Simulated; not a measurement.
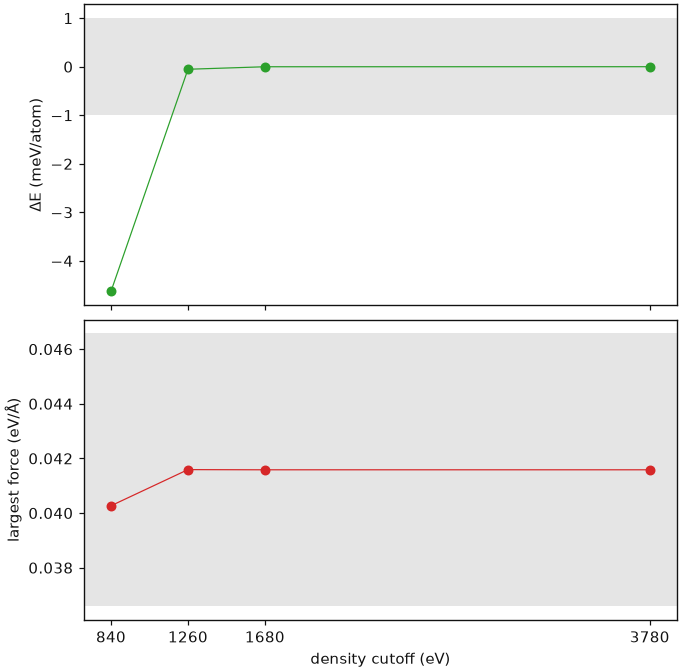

Scan of the density cutoff.
- system: InGaAs$_{2}$ (R3m, 4 atoms in the cell)
- method: unnamed code, DFT PBEsol, scalar-relativistic, plane waves, PAW; cutoff 420 eV, 12×12×12 k-mesh, Gaussian smearing of 0.1 eV
ΔE is the free energy less its value at the largest setting, 3780 eV.
Dashed lines or grey bands mark the tolerance: 1 meV/atom and 0.005 eV/Å.

### What is enough for the free energy to 1 meV/atom?

The free energy is within 1 meV/atom of the largest setting's value from 1260 eV on. It is off by −4.6 meV/atom at 840 eV.

### How does the largest force behave (tolerance 0.005 eV/Å)?

The largest force is within 0.005 eV/Å of the largest setting's value at every setting shown, 840 eV included. The largest deviation is 0.001 eV/Å.

Cost: 4 timed runs behind this (PBEsol single point; inputs of 4 atoms) needed 48 to 84 s of wall time each, on one thread of Arm Neoverse V2 or virtual AMD Turin (Zen 5). The hosts were shared, so the times are rough. The program was a development build.
